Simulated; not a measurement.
**Single-point calculation of SiH₄O**

- system: SiH₄O
- method: RKS wB97M-V/def2-TZVPP

The geometry comes from this level: PBE0-D4/def2-TZVP.

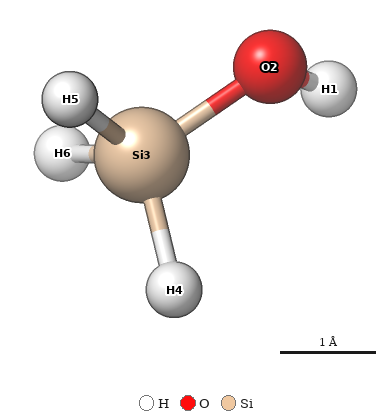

The structure (ball-and-stick view, seen at a tilt; atoms are numbered from 1 in the order of the input). Bond lengths as drawn: H–O 0.96 Å, H–Si 1.48 to 1.49 Å and O–Si 1.65 Å.

**Input**
```yaml
crystal:
  periodic: [false, false, false]
  atoms:
    - {symbol: H, position_ang: [0.490407, -0.390181, 0.501462]}
    - {symbol: O, position_ang: [1.087599, 0.119139, -0.046992]}
    - {symbol: Si, position_ang: [0.431139, 1.073767, -1.218794]}
    - {symbol: H, position_ang: [-0.474687, 2.105985, -0.643478]}
    - {symbol: H, position_ang: [1.573143, 1.728436, -1.896355]}
    - {symbol: H, position_ang: [-0.351231, 0.276245, -2.203094]}
basis:
  gaussian: {orbitals: def2-TZVPP}
hamiltonian: {xc: {name: wB97M-V}}
```

Run on 4 threads of AMD EPYC, 180 GiB of memory available, shared host.

Command:
```bash
dft run in.yaml --threads 4 --pin off --events-out ev --progress --plain --max-ram 9574MiB
```

**The program's output**
```
Functional definition: wB97M-V
  name "wB97M-V"
  cite "Mardirossian & Head-Gordon, J. Chem. Phys. 144, 214110 (2016) doi:10.1063/1.4952647"
  cite "Becke, J. Chem. Phys. 107, 8554 (1997) doi:10.1063/1.475007"
  cite "Vydrov & Van Voorhis, J. Chem. Phys. 133, 244103 (2010) doi:10.1063/1.3521275"
  # Of w^i u^j: cxij and so on, Table III.
  parameter omega = 0.3/bohr
  parameter cx = 0.15
  parameter cx01 = 1.007
  parameter cx10 = 0.259
  parameter css00 = 0.443
  parameter css04 = -1.437
  parameter css10 = -4.535
  parameter css20 = -3.390
  parameter css43 = 4.278
  parameter cos00 = 1.000
  parameter cos10 = 1.358
  parameter cos20 = 2.924
  parameter cos21 = -8.812
  parameter cos60 = -1.390
  parameter cos61 = 9.142
  parameter b = 6.0
  parameter c = 0.01
  gx(w, u) = 1 - cx + cx01*u + cx10*w
  gss(w, u) = css00 + css04*u^4 + css10*w + css20*w^2 + css43*w^4*u^3
  gos(w, u) = cos00 + cos10*w + (cos20 + cos21*u)*w^2 + (cos60 + cos61*u)*w^6
  exchange = spin_sum(e_x_unif_sr(omega)*gx(b97_w, b97_u_x)) + cx*exact_x_sr(omega) + exact_x_lr(omega)
  correlation = spin_sum(e_c_pw_mod_same_spin*gss(b97_w, b97_u_same))
      + integral(e_c_pw_mod_opposite_spin*gos(b97_w_opposite, b97_u_opposite)) + vv10(b, c)
678 factors; their error is unknown
163 factors; integrals over basis functions are off by at most 1.4e-5 eV
mean field evaluation 1: about -9987.1676 eV, gradient 4.5e1 eV
mean field evaluation 2: about -9986.0463 eV, gradient 5.3e1 eV
mean field evaluation 4: about -9990.4439 eV, gradient 3.5e-1 eV
mean field evaluation 8: about -9990.4539 eV, gradient 6.5e-3 eV
mean field -9990.45387949 eV, -367.1424082984 hartree, gradient 4.2e-5 eV, S^2 0.000000; 0 other end points of the search recorded, 0 dependent functions left out
reference -9990.45392166 eV, -367.1424098480 hartree; 13, 13 occupied and 116, 116 virtual orbitals, 678 factors
Total energy: -9990.45392166 eV, -367.1424098480 hartree
```

**Summary**

- outcome: converged
- total energy: −9990.4539 eV
- SCF solution under orbital rotations: stable
- wall time: 4.3 s (CPU time 12 s)
- peak memory: 0.41 GiB
